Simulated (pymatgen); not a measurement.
# In₂Bi: X-ray and neutron lines compared

In₂Bi, hexagonal, space group P6̄m2 (No. 187), with a = 5.482 Å and c = 3.354 Å (computed by DFT). Both patterns were computed from this one structure by kinematic theory, for Cu Kα₁ radiation (1.5406 Å) and neutrons of 2.52 Å (nuclear scattering alone). The axis Q = 4π sin θ/λ doesn’t depend on the wavelength, so lines of the same planes stand at the same place.

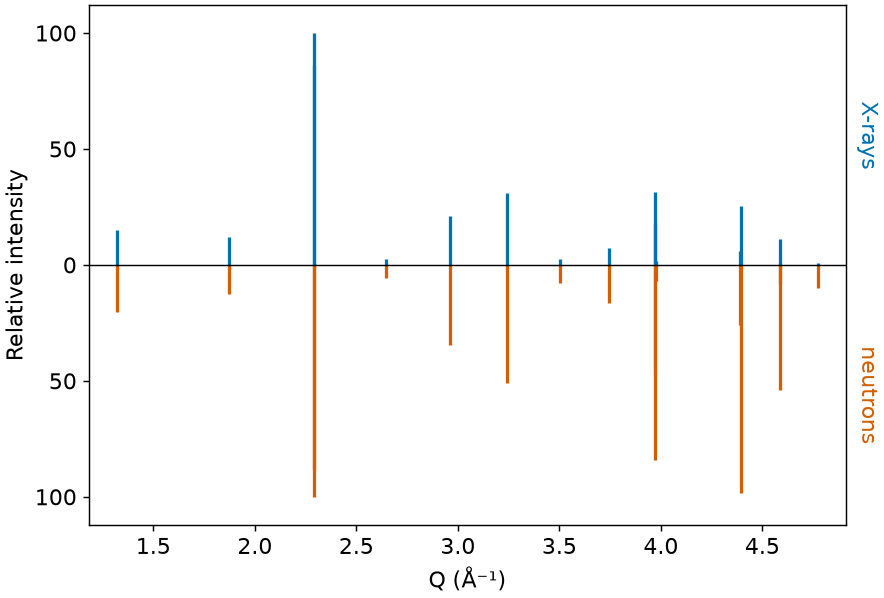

(110), at d = 2.741 Å, is the strongest line with both in the range shown. (112) goes from 26 % with X-rays to 98 % with neutrons. X-rays scatter from electrons, so Bi with 83 of them outweighs In with 49, and the atoms' scattering falls off towards high Q. Neutrons scatter from nuclei, without such a fall-off, and with scattering lengths that have nothing to do with the number of electrons: 8.5 fm for Bi and 4.1 fm for In. The X-ray pattern was computed with a B factor of 0.3 Å², the neutron pattern with B factors of 0.2 to 0.3 Å². Both patterns are scaled to their strongest line in the range shown; lines under about 0.5 % are missing. The run says nothing on whether this crystal structure is the stable one.

Run times and hardware (pymatgen, In2Bi), all on 1 thread of Arm Neoverse N1, shared host:

| run | wall time |
| --- | --- |
| X-ray powder pattern | 2.3 s |
| neutron powder pattern | 2.5 s |
